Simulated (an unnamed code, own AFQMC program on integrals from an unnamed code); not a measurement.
**ScSiH3ClO (doublet): quantum Monte Carlo beside coupled cluster as a fragment species, def2-SVP**

Aim: compute ScSiH3ClO (doublet) with auxiliary-field quantum Monte Carlo on the same integrals as coupled cluster, and set the energies side by side.

Method: def2-SVP, frozen cores; program: unnamed code, Gaussian basis, and an in-house AFQMC program on its integrals; all values are calculated.

The runs, in order: CCSD(T) on UHF; PBE (unrestricted); CCSD(T) on UHF; r2SCAN (unrestricted); PBE0 (unrestricted); B3LYP (unrestricted); wB97M-V (unrestricted); B2PLYP (unrestricted); CCSD(T) on UHF; PBE (unrestricted); r2SCAN (unrestricted); PBE0 (unrestricted); B3LYP (unrestricted); wB97M-V (unrestricted); B2PLYP (unrestricted); Phaseless AFQMC, CISD trial on UHF.

19 further runs of the same task are left out: 4 that didn't finish, 15 set aside as unsound or not needed.

## 1. What is computed

The geometry is a PBE0/def2-SVP stationary point (not a proven minimum).

7 atoms, charge 0, spin multiplicity 2.

Atoms are counted from 1 here; the program's logs count them from 0.

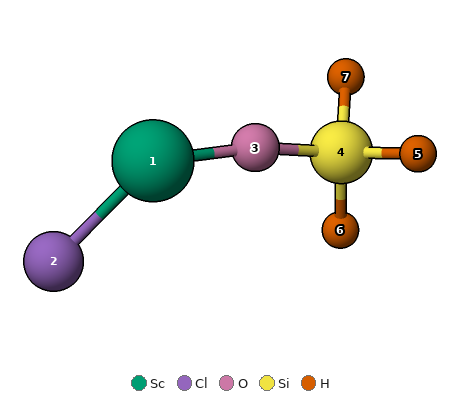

The geometry (scandium teal, chlorine purple, oxygen pink, silicon yellow, hydrogen orange); atoms are numbered from 1 in the order of the file.

Coordinates:

```tsv
atom	x (Å)	y (Å)	z (Å)
Sc1	1.6235	-0.2198	0.4252
Cl2	2.8650	-2.1242	0.6313
O3	-0.1548	-0.0990	-0.0752
Si4	-1.7314	-0.3154	-0.5501
H5	-2.0283	0.5404	-1.7393
H6	-1.9789	-1.7442	-0.9111
H7	-2.6581	0.0701	0.5576
```

## 2. CCSD(T) on UHF

in.yaml

```yaml
crystal:
  periodic: [false, false, false]
  atoms:
    - {symbol: Sc, position_ang: [1.623510, -0.219797, 0.425167]}
    - {symbol: Cl, position_ang: [2.864989, -2.124150, 0.631307]}
    - {symbol: O, position_ang: [-0.154782, -0.098953, -0.075152]}
    - {symbol: Si, position_ang: [-1.731369, -0.315354, -0.550121]}
    - {symbol: H, position_ang: [-2.028325, 0.540415, -1.739289]}
    - {symbol: H, position_ang: [-1.978888, -1.744208, -0.911118]}
    - {symbol: H, position_ang: [-2.658064, 0.070127, 0.557608]}
basis:
  gaussian: {orbitals: def2-SVP}
magnetization: {spin_polarized: true, initial_magnetization: 1}
correlation: {method: ccsd_t, electrons: outside_noble_gas, hamiltonian_folder: ham}
```

Run with:

```console
> dft run in.yaml --threads 1 --pin off --events-out ev --progress --plain --max-ram 15360MiB --backend cuda --devices 0, --max-vram 18GiB
```

What it wrote:

```text
Functional definition: HF
  name "HF"
  cite "Fock, Z. Phys. 61, 126 (1930) doi:10.1007/BF01340294"
  parent pbe
  exchange = exact_x
  correlation = 0
951 factors; integrals over basis functions are off by at most 1.1e-3 eV
mean field evaluation 1: about -43113.2979 eV, gradient 3.2e1 eV
mean field evaluation 2: about -43113.3048 eV, gradient 3.2e1 eV
mean field evaluation 4: about -43118.8323 eV, gradient 2.8e0 eV
mean field evaluation 8: about -43119.0175 eV, gradient 1.8e-1 eV
mean field evaluation 16: about -43114.2309 eV, gradient 1.2e1 eV
mean field evaluation 32: about -43119.0004 eV, gradient 3.3e-1 eV
mean field evaluation 64: about -43119.0166 eV, gradient 6.8e-1 eV
mean field evaluation 96: about -43118.6871 eV, gradient 1.3e-1 eV
mean field evaluation 128: about -43117.4484 eV, gradient 2.3e-1 eV
mean field evaluation 160: about -43115.3382 eV, gradient 9.5e0 eV
mean field evaluation 192: about -43118.6612 eV, gradient 2.1e0 eV
mean field -43119.01748620 eV, -1584.5946654982 hartree, gradient 2.3e-6 eV, S^2 0.752980; 12 other end points of the search recorded, 0 dependent functions left out
determinant -43119.01748620 eV, -1584.5946654982 hartree, with singles and doubles -43132.55435363 eV, -1585.0921362005 hartree
determinant -43118.71519211 eV, -1584.5835563951 hartree, with singles and doubles -43132.00820434 eV, -1585.0720655844 hartree
determinant -43118.67981297 eV, -1584.5822562358 hartree, with singles and doubles -43132.01091971 eV, -1585.0721653723 hartree
determinant -43117.45044873 eV, -1584.5370779334 hartree, with singles and doubles -43130.82518365 eV, -1585.0285903759 hartree
determinant -43119.01748620 eV, -1584.5946654982 hartree, with singles and doubles -43132.55599461 eV, -1585.0921965053 hartree
determinant -43118.71519211 eV, -1584.5835563951 hartree, with singles and doubles -43132.00862705 eV, -1585.0720811187 hartree
determinant -43118.67981297 eV, -1584.5822562358 hartree, with singles and doubles -43131.98973470 eV, -1585.0713868375 hartree
20 core orbitals not correlated: weight in the atoms' cores, before any rotation towards them, 0.983 or more for the frozen orbitals, at most 0.019 for the correlated occupied ones
reference -43119.01748620 eV, -1584.5946654982 hartree; 12, 11 occupied and 64, 65 virtual orbitals, 951 factors
second order -12.57289558 eV of doubles, -0.00000000 eV of singles
cycle   1  -13.53850971 eV  change   -1.3e-6 eV  update   2.3e-6
perturbative correction -0.36971408 eV, -0.0135867418 hartree
Total energy: -43132.92571000 eV, -1585.1057832952 hartree
```

It took 5.5 s on 1 × NVIDIA H100 80GB HBM3 with 1 thread of AMD EPYC 7R13 (Zen 3), shared host; peak host memory 1.6 GiB.

From the report: ⟨S²⟩ of the determinant 0.753 (pure doublet: 0.75); correlation -13.9082 eV; T1 0.020; largest double amplitude 0.03.

This run also writes the integrals to the folder ham.

## 3. PBE (unrestricted)

in.yaml: that of step 2 with these lines changed.

```diff
@@ -13,2 +13,3 @@
 magnetization: {spin_polarized: true, initial_magnetization: 1}
-correlation: {method: ccsd_t, electrons: outside_noble_gas, hamiltonian_folder: ham}
+hamiltonian: {xc: {name: PBE}}
+output: {orbitals: {seedname: orbitals}}
```

Run with:

```console
> dft run in.yaml --threads 1 --pin off --events-out ev --progress --plain --max-ram 5120MiB --backend cpu
```

What it wrote:

```text
Functional definition: PBE
  name "PBE"
  cite "Perdew, Burke & Ernzerhof, Phys. Rev. Lett. 77, 3865 (1996) doi:10.1103/PhysRevLett.77.3865"
  parent pbe
  parameter kappa = 0.804
  parameter beta = 0.06672455060314922
  exchange = pbe_x(kappa = kappa, mu = beta*pi^2/3)
  correlation = pbe_c(beta = beta)
1090 factors; their error is unknown
mean field evaluation 1: about -43163.9353 eV, gradient 4.5e1 eV
mean field evaluation 2: about -43034.7632 eV, gradient 1.5e2 eV
mean field evaluation 4: about -43163.7178 eV, gradient 3.7e1 eV
mean field evaluation 8: about -43171.8544 eV, gradient 3.7e-1 eV
mean field evaluation 16: about -43171.8029 eV, gradient 5.3e-4 eV
mean field evaluation 32: about -43171.3860 eV, gradient 5.0e0 eV
mean field -43171.80290921 eV, -1586.5344940145 hartree, gradient 2.4e-5 eV, S^2 0.751365; 9 other end points of the search recorded, 0 dependent functions left out
reference -43171.80298383 eV, -1586.5344967568 hartree; 32, 31 occupied and 64, 65 virtual orbitals, 1090 factors
Total energy: -43171.80298383 eV, -1586.5344967568 hartree
```

Run time: 8.5 s. Hardware: 1 thread of AMD EPYC 7R13 (Zen 3), shared host; peak memory 1.6 GiB.

From the report: ⟨S²⟩ of the determinant 0.751 (pure doublet: 0.75).

## 4. CCSD(T) on UHF

in.yaml: that of step 3 with these lines changed.

```diff
@@ -11,5 +11,4 @@
 basis:
-  gaussian: {orbitals: def2-SVP}
+  gaussian: {orbitals: def2-TZVPP}
 magnetization: {spin_polarized: true, initial_magnetization: 1}
-hamiltonian: {xc: {name: PBE}}
-output: {orbitals: {seedname: orbitals}}
+correlation: {method: ccsd_t, electrons: outside_noble_gas}
```

Run with:

```console
> dft run in.yaml --threads 1 --pin off --events-out ev --progress --plain --max-ram 15360MiB --backend cuda --devices 0, --max-vram 18GiB
```

What it wrote:

```text
Functional definition: HF
  name "HF"
  cite "Fock, Z. Phys. 61, 126 (1930) doi:10.1007/BF01340294"
  parent pbe
  exchange = exact_x
  correlation = 0
1356 factors; integrals over basis functions are off by at most 1.0e-3 eV
mean field evaluation 1: about -43125.5865 eV, gradient 3.5e1 eV
mean field evaluation 2: about -43125.5970 eV, gradient 3.5e1 eV
mean field evaluation 4: about -43131.3198 eV, gradient 3.0e0 eV
mean field evaluation 8: about -43131.4932 eV, gradient 3.1e-1 eV
mean field evaluation 16: about -43127.1769 eV, gradient 1.3e1 eV
mean field evaluation 32: about -43131.4801 eV, gradient 3.1e-1 eV
mean field evaluation 64: about -43131.4988 eV, gradient 2.5e-1 eV
mean field evaluation 96: about -43131.2972 eV, gradient 3.0e-1 eV
mean field evaluation 128: about -43131.1312 eV, gradient 3.6e-1 eV
mean field evaluation 160: about -43129.5806 eV, gradient 7.0e0 eV
mean field evaluation 192: about -43130.7752 eV, gradient 3.4e0 eV
mean field evaluation 224: about -43131.1479 eV, gradient 1.9e-4 eV
mean field -43131.49919177 eV, -1585.0533597174 hartree, gradient 1.8e-6 eV, S^2 0.752399; 7 other end points of the search recorded, 0 dependent functions left out
determinant -43131.49919177 eV, -1585.0533597174 hartree, with singles and doubles -43149.14293591 eV, -1585.7017553552 hartree
determinant -43131.14794004 eV, -1585.0404514543 hartree, with singles and doubles -43148.60999521 eV, -1585.6821701455 hartree
determinant -43131.49919177 eV, -1585.0533597174 hartree, with singles and doubles -43149.00591910 eV, -1585.6967200802 hartree
determinant -43131.14794004 eV, -1585.0404514543 hartree, with singles and doubles -43148.48348323 eV, -1585.6775209161 hartree
20 core orbitals not correlated: weight in the atoms' cores, before any rotation towards them, 0.980 or more for the frozen orbitals, at most 0.022 for the correlated occupied ones
reference -43131.49919177 eV, -1585.0533597174 hartree; 12, 11 occupied and 189, 190 virtual orbitals, 1356 factors
second order -16.55456769 eV of doubles, -0.00000000 eV of singles
cycle   1  -17.50673184 eV  change   -4.5e-6 eV  update   4.3e-6
perturbative correction -0.73384180 eV, -0.0269681888 hartree
Total energy: -43149.73976541 eV, -1585.7236884349 hartree
```

It took 16 s on 1 × NVIDIA H100 80GB HBM3 with 1 thread of AMD EPYC 7R13 (Zen 3), shared host; peak host memory 1.6 GiB.

From the report: ⟨S²⟩ of the determinant 0.752 (pure doublet: 0.75); correlation -18.2406 eV; T1 0.020; largest double amplitude 0.02.

## 5. r2SCAN (unrestricted)

in.yaml: that of step 4 with these lines changed.

```diff
@@ -11,4 +11,4 @@
 basis:
-  gaussian: {orbitals: def2-TZVPP}
+  gaussian: {orbitals: def2-SVP}
 magnetization: {spin_polarized: true, initial_magnetization: 1}
-correlation: {method: ccsd_t, electrons: outside_noble_gas}
+hamiltonian: {xc: {name: r2SCAN}}
```

Run with:

```console
> dft run in.yaml --threads 1 --pin off --events-out ev --progress --plain --max-ram 5120MiB --backend cpu
```

What it wrote:

```text
Functional definition: r2SCAN
  name "r2SCAN"
  cite "Furness, Kaplan, Ning, Perdew & Sun, J. Phys. Chem. Lett. 11, 8208 (2020) doi:10.1021/acs.jpclett.0c02405"
  cite "Furness, Kaplan, Ning, Perdew & Sun, J. Phys. Chem. Lett. 11, 9248 (2020) doi:10.1021/acs.jpclett.0c03077"
  parent r2scan
  parameter k0 = 0.174
  parameter k1 = 0.065
  parameter a1 = 4.9479
  exchange = r2scan_x(k0 = k0, k1 = k1, a1 = a1)
  correlation = r2scan_c
1090 factors; their error is unknown
mean field evaluation 1: about -43179.3855 eV, gradient 4.2e1 eV
mean field evaluation 2: about -43042.0029 eV, gradient 1.6e2 eV
mean field evaluation 4: about -43183.5719 eV, gradient 2.0e1 eV
mean field evaluation 8: about -43186.2479 eV, gradient 2.1e-1 eV
mean field evaluation 16: about -43186.1931 eV, gradient 4.5e-4 eV
mean field evaluation 32: about -43185.3547 eV, gradient 6.5e0 eV
mean field -43186.19311913 eV, -1587.0633244749 hartree, gradient 9.3e-6 eV, S^2 0.752044; 8 other end points of the search recorded, 0 dependent functions left out
reference -43186.19316057 eV, -1587.0633259980 hartree; 32, 31 occupied and 64, 65 virtual orbitals, 1090 factors
Total energy: -43186.19316057 eV, -1587.0633259980 hartree
```

Wall time 20 s (1 thread of AMD EPYC 7R13 (Zen 3), shared host); peak memory 1.6 GiB.

From the report: ⟨S²⟩ of the determinant 0.752 (pure doublet: 0.75).

## 6. PBE0 (unrestricted)

in.yaml: that of step 5 with these lines changed.

```diff
@@ -13,2 +13,3 @@
 magnetization: {spin_polarized: true, initial_magnetization: 1}
-hamiltonian: {xc: {name: r2SCAN}}
+hamiltonian: {xc: {name: PBE0}}
+output: {orbitals: {seedname: orbitals}}
```

Launched as before.

What it wrote:

```text
Functional definition: PBE0
  name "PBE0"
  cite "Adamo & Barone, J. Chem. Phys. 110, 6158 (1999) doi:10.1063/1.478522"
  cite "Perdew, Burke & Ernzerhof, Phys. Rev. Lett. 77, 3865 (1996) doi:10.1103/PhysRevLett.77.3865"
  parent pbe
  parameter a = 0.25
  parameter kappa = 0.804
  parameter beta = 0.06672455060314922
  exchange = (1 - a)*pbe_x(kappa = kappa, mu = beta*pi^2/3) + a*exact_x
  correlation = pbe_c(beta = beta)
951 factors; integrals over basis functions are off by at most 1.1e-3 eV
mean field evaluation 1: about -43168.0191 eV, gradient 4.0e1 eV
mean field evaluation 2: about -43068.2591 eV, gradient 1.6e2 eV
mean field evaluation 4: about -43174.1058 eV, gradient 7.5e0 eV
mean field evaluation 8: about -43174.5339 eV, gradient 5.0e-1 eV
mean field evaluation 16: about -43174.5437 eV, gradient 3.6e-2 eV
mean field evaluation 32: about -43174.5439 eV, gradient 6.5e-5 eV
mean field -43174.54389997 eV, -1586.6352235669 hartree, gradient 8.5e-6 eV, S^2 0.751668; 6 other end points of the search recorded, 0 dependent functions left out
reference -43174.54395505 eV, -1586.6352255911 hartree; 32, 31 occupied and 64, 65 virtual orbitals, 951 factors
Total energy: -43174.54395505 eV, -1586.6352255911 hartree
```

Wall time 14 s (1 thread of AMD EPYC 7R13 (Zen 3), shared host); peak memory 1.6 GiB.

From the report: ⟨S²⟩ of the determinant 0.752 (pure doublet: 0.75).

## 7. B3LYP (unrestricted)

in.yaml: that of step 6 with these lines changed.

```diff
@@ -13,3 +13,2 @@
 magnetization: {spin_polarized: true, initial_magnetization: 1}
-hamiltonian: {xc: {name: PBE0}}
-output: {orbitals: {seedname: orbitals}}
+hamiltonian: {xc: {name: B3LYP}}
```

Same command.

What it wrote:

```text
Functional definition: B3LYP
  name "B3LYP"
  cite "Stephens, Devlin, Chabalowski & Frisch, J. Phys. Chem. 98, 11623 (1994) doi:10.1021/j100096a001"
  cite "Becke, Phys. Rev. A 38, 3098 (1988) doi:10.1103/PhysRevA.38.3098"
  cite "Lee, Yang & Parr, Phys. Rev. B 37, 785 (1988) doi:10.1103/PhysRevB.37.785"
  cite "Vosko, Wilk & Nusair, Can. J. Phys. 58, 1200 (1980) doi:10.1139/p80-159"
  parameter a0 = 0.2
  parameter ax = 0.72
  parameter ac = 0.81
  exchange = (1 - a0 - ax)*slater_x + ax*b88_x + a0*exact_x
  correlation = (1 - ac)*vwn_rpa_c + ac*lyp_c
951 factors; integrals over basis functions are off by at most 1.1e-3 eV
mean field evaluation 1: about -43183.7062 eV, gradient 4.3e1 eV
mean field evaluation 2: about -43049.9049 eV, gradient 1.8e2 eV
mean field evaluation 4: about -43190.1937 eV, gradient 1.0e1 eV
mean field evaluation 8: about -43190.9276 eV, gradient 6.4e-1 eV
mean field evaluation 16: about -43190.9324 eV, gradient 1.6e-2 eV
mean field evaluation 32: about -43190.9325 eV, gradient 2.3e-5 eV
mean field -43190.93246348 eV, -1587.2374921675 hartree, gradient 2.3e-5 eV, S^2 0.751011; 6 other end points of the search recorded, 0 dependent functions left out
reference -43190.93277746 eV, -1587.2375037060 hartree; 32, 31 occupied and 64, 65 virtual orbitals, 951 factors
Total energy: -43190.93277746 eV, -1587.2375037060 hartree
```

It took 13 s on 1 thread of AMD EPYC 7R13 (Zen 3), shared host; peak memory 1.6 GiB.

From the report: ⟨S²⟩ of the determinant 0.751 (pure doublet: 0.75).

## 8. wB97M-V (unrestricted)

in.yaml: that of step 7 with these lines changed.

```diff
@@ -13,2 +13,3 @@
 magnetization: {spin_polarized: true, initial_magnetization: 1}
-hamiltonian: {xc: {name: B3LYP}}
+hamiltonian: {xc: {name: wB97M-V}}
+output: {orbitals: {seedname: orbitals}}
```

Launched as before.

What it wrote:

```text
Functional definition: wB97M-V
  name "wB97M-V"
  cite "Mardirossian & Head-Gordon, J. Chem. Phys. 144, 214110 (2016) doi:10.1063/1.4952647"
  cite "Becke, J. Chem. Phys. 107, 8554 (1997) doi:10.1063/1.475007"
  cite "Vydrov & Van Voorhis, J. Chem. Phys. 133, 244103 (2010) doi:10.1063/1.3521275"
  # Of w^i u^j: cxij and so on, Table III.
  parameter omega = 0.3/bohr
  parameter cx = 0.15
  parameter cx01 = 1.007
  parameter cx10 = 0.259
  parameter css00 = 0.443
  parameter css04 = -1.437
  parameter css10 = -4.535
  parameter css20 = -3.390
  parameter css43 = 4.278
  parameter cos00 = 1.000
  parameter cos10 = 1.358
  parameter cos20 = 2.924
  parameter cos21 = -8.812
  parameter cos60 = -1.390
  parameter cos61 = 9.142
  parameter b = 6.0
  parameter c = 0.01
  gx(w, u) = 1 - cx + cx01*u + cx10*w
  gss(w, u) = css00 + css04*u^4 + css10*w + css20*w^2 + css43*w^4*u^3
  gos(w, u) = cos00 + cos10*w + (cos20 + cos21*u)*w^2 + (cos60 + cos61*u)*w^6
  exchange = spin_sum(e_x_unif_sr(omega)*gx(b97_w, b97_u_x)) + cx*exact_x_sr(omega) + exact_x_lr(omega)
  correlation = spin_sum(e_c_pw_mod_same_spin*gss(b97_w, b97_u_same))
      + integral(e_c_pw_mod_opposite_spin*gos(b97_w_opposite, b97_u_opposite)) + vv10(b, c)
951 factors; integrals over basis functions are off by at most 1.1e-3 eV
252 factors; integrals over basis functions are off by at most 2.3e-5 eV
mean field evaluation 1: about -43178.8606 eV, gradient 3.9e1 eV
mean field evaluation 2: about -43160.1911 eV, gradient 8.4e1 eV
mean field evaluation 4: about -43186.1370 eV, gradient 2.0e0 eV
mean field evaluation 8: about -43186.2467 eV, gradient 4.2e-1 eV
mean field evaluation 16: about -43186.2666 eV, gradient 1.1e-1 eV
mean field evaluation 32: about -43186.2726 eV, gradient 5.3e-4 eV
mean field evaluation 64: about -43186.2409 eV, gradient 1.8e0 eV
mean field -43186.27260284 eV, -1587.0662454473 hartree, gradient 1.3e-5 eV, S^2 0.750670; 6 other end points of the search recorded, 0 dependent functions left out
reference -43186.27268213 eV, -1587.0662483612 hartree; 32, 31 occupied and 64, 65 virtual orbitals, 951 factors
Total energy: -43186.27268213 eV, -1587.0662483612 hartree
```

It took 68 s on 1 thread of AMD EPYC 7R13 (Zen 3), shared host; peak memory 1.6 GiB.

From the report: ⟨S²⟩ of the determinant 0.751 (pure doublet: 0.75).

## 9. B2PLYP (unrestricted)

in.yaml: that of step 8 with these lines changed.

```diff
@@ -13,3 +13,3 @@
 magnetization: {spin_polarized: true, initial_magnetization: 1}
-hamiltonian: {xc: {name: wB97M-V}}
-output: {orbitals: {seedname: orbitals}}
+hamiltonian: {xc: {name: B2PLYP}}
+correlation: {electrons: outside_noble_gas}
```

The command is unchanged.

What it wrote:

```text
Functional definition: B2PLYP
  name "B2PLYP"
  cite "Grimme, J. Chem. Phys. 124, 034108 (2006) doi:10.1063/1.2148954"
  cite "Becke, Phys. Rev. A 38, 3098 (1988) doi:10.1103/PhysRevA.38.3098"
  cite "Lee, Yang & Parr, Phys. Rev. B 37, 785 (1988) doi:10.1103/PhysRevB.37.785"
  parameter a = 0.53
  parameter c = 0.27
  exchange = (1 - a)*b88_x + a*exact_x
  correlation = (1 - c)*lyp_c + c*(mp2_os + mp2_ss)
951 factors; integrals over basis functions are off by at most 1.1e-3 eV
mean field evaluation 1: about -43163.1191 eV, gradient 3.8e1 eV
mean field evaluation 2: about -43163.1220 eV, gradient 3.8e1 eV
mean field evaluation 4: about -43169.3078 eV, gradient 5.0e0 eV
mean field evaluation 8: about -43169.5268 eV, gradient 4.3e-1 eV
mean field evaluation 16: about -43169.5391 eV, gradient 3.0e-2 eV
mean field evaluation 32: about -43169.5392 eV, gradient 1.8e-5 eV
mean field -43169.53918416 eV, -1586.4513036532 hartree, gradient 8.1e-6 eV, S^2 0.751691; 6 other end points of the search recorded, 0 dependent functions left out
20 core orbitals not correlated: weight in the atoms' cores, before any rotation towards them, 0.985 or more for the frozen orbitals, at most 0.014 for the correlated occupied ones
reference -43169.53938218 eV, -1586.4513109305 hartree; 12, 11 occupied and 64, 65 virtual orbitals, 951 factors
second order -15.81244817 eV of doubles, -0.00000000 eV of singles
Total energy: -43173.80874319 eV, -1586.6082070536 hartree
```

Wall time 14 s (1 thread of AMD EPYC 7R13 (Zen 3), shared host); peak memory 1.6 GiB.

From the report: ⟨S²⟩ of the determinant 0.752 (pure doublet: 0.75).

[end of part 1 of 2]
